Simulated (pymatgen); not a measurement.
# Li₅NCl₂ in two crystal structures

Li₅NCl₂ is shown here in two structures: trigonal R3̄m with a = 3.615 Å and c = 28.452 Å, and monoclinic P2/m with a = 6.759 Å, b = 3.659 Å, c = 9.249 Å and β = 94.9°; both cells were computed by DFT. Both patterns are computed, not measured: kinematic X-ray intensities for X-rays of 0.4592 Å from 2° to 11°, with B factors of 1.6 to 2.6 Å² and neutral spherical atoms. Lines under 2 % of the strongest are left out.

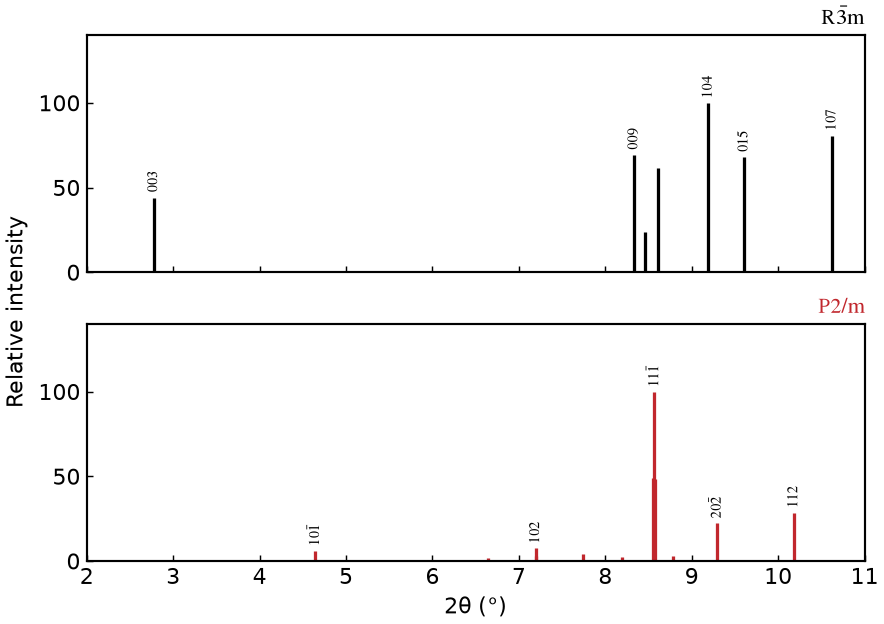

A line at 2.77° (44 %) points to R3̄m: P2/m has none within 0.6° of it. The R3̄m form takes 13.4 Å³ an atom, the P2/m form 14.2 Å³. The simulation doesn't tell which of the two is stable.

Run times and hardware (pymatgen, X-ray powder pattern, Li5NCl2): 2 runs, 1.3 s each, on 1 thread of Arm Neoverse V2, shared host.
